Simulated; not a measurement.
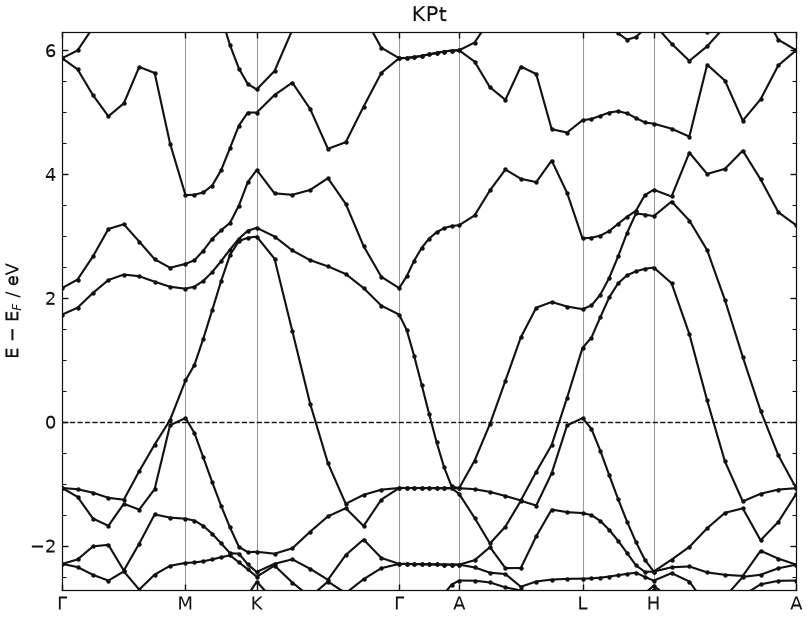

Band structure. Energies are counted from the Fermi level. The path runs straight from each named point to the next.

System: KPt, space group P-6m2, 2 atoms in the cell, volume scaled by a factor 1.04.

```
Pt K
1.0
     3.04034    0.00000    0.00000
    -1.52017    2.63301    0.00000
     0.00000    0.00000    5.41592
Pt K
1 1
Cartesian
  1.5202 0.8777 0.0000
  0.0000 0.0000 2.7080
```

Method: r2SCAN with D4 dispersion, all-electron LAPW, no spin polarisation, no spin-orbit coupling, 10×10×5 k mesh, Methfessel-Paxton smearing of 0.2 eV.

Question: Metal, semiconductor or insulator?

Answer: A metal: bands cross the Fermi level along this path.

Question: Which levels at M lie nearest to the Fermi level?

Answer: At M the nearest levels lie 1.56 eV below and 0.06 eV above the Fermi level.

Spin-orbit coupling is left out, which matters for Pt. The cell is at −5 GPa in this functional. The cell comes from a database of computed structures, and whether it is the stable form of this composition wasn't checked. Bands are joined in order of energy, so crossings between the computed points show as kinks or gaps.

Cost: the r2SCAN+D4 band structure behind this (2 atoms in its input) took 33 s on one thread of Intel Xeon at 2.7 GHz, with a peak memory of 0.44 GiB. The command was `dft run input.yaml --threads 1 --pin off --max-ram 3072MiB --backend cpu --events-out ev --progress --plain --runs-dir out`. The host was shared, so the time is rough. The program was a development build.
